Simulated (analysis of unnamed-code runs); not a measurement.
# Gap states of Te_O in a monolayer of CdH₂O₂

Te on an O site (Te_O) in a single layer of CdH₂O₂, cut from the P3̄m1 crystal, in a cell of 80 atoms before the defect (PBEsol). Dots mark filled levels, two electrons each.

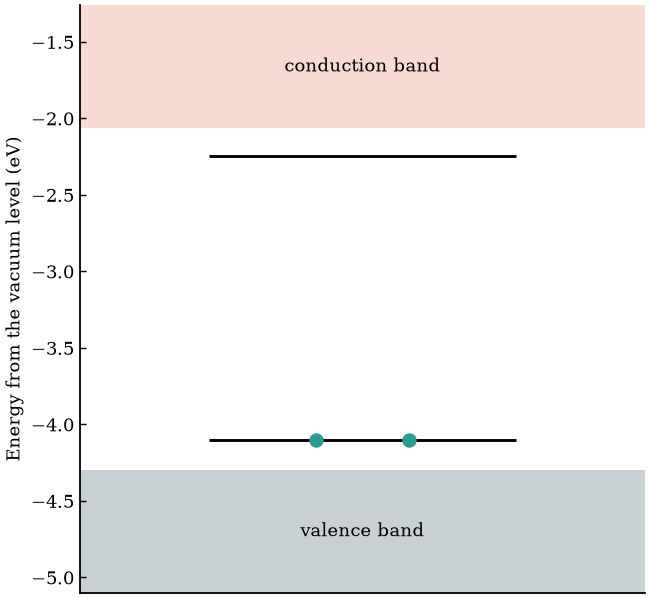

The host's gap runs from 4.30 to 2.06 eV below the vacuum, so it is 2.24 eV wide. PBEsol makes the gap too small as a rule. More than 0.15 eV from its edges the defect has one filled level, 0.20 eV above the valence edge, and one empty one, 2.05 eV above the valence edge. The neutral defect costs 2.64 eV if O and Te are exchanged with the pure elements, which is one end of the range of conditions. The layer was cut from the bulk crystal; whether it can stand alone isn't tested. These are one-particle levels of the neutral defect at the zone centre; they show where charge could go, not at which Fermi level the charge changes.

Unless a measurement is named, the values are calculated.

Measured cost of this study's runs, whether or not they are used above (cutoff 420 eV), all on 8 threads of Arm Neoverse N1, shared host:

| run | level | formula | atoms | charge | k-mesh | wall time |
| --- | --- | --- | --- | --- | --- | --- |
| cell relaxation | PBEsol | CdH2O2 | 5 | 0 | 11×11×1 | 11 s |
| SCF | PBEsol | CdH2O2 | 80 | 0 | 1×1×1 | 13 s |
| relaxation of atoms | PBEsol | CdH2O2 | 80 | 0 | 1×1×1 | 76 s |
| SCF and bands | PBEsol | CdH2O2 | 5 | 0 | 4×4×1 | 2.5 s |
| relaxation of atoms | PBEsol | Cd16TeH32O31 | 80 | 0 | 1×1×1 | 7 min |
| relaxation of atoms | PBEsol, spin-polarised | Cd16TeH32O31 | 80 | 0 | 1×1×1 | 25 min |
| relaxation of atoms | PBEsol, spin-polarised | Cd16TeH32O31 | 80 | +1 | 1×1×1 | 27 min |
| SCF | PBEsol | Cd16TeH32O31 | 80 | 0 | 1×1×1 | 97 s |
| SCF | PBEsol, spin-polarised | Cd16TeH32O31 | 80 | 0 | 1×1×1 | 3.8 min |
| SCF and DOS | PBEsol, spin-polarised | Cd16TeH32O31 | 80 | +1 | 1×1×1 | 4.7 min |
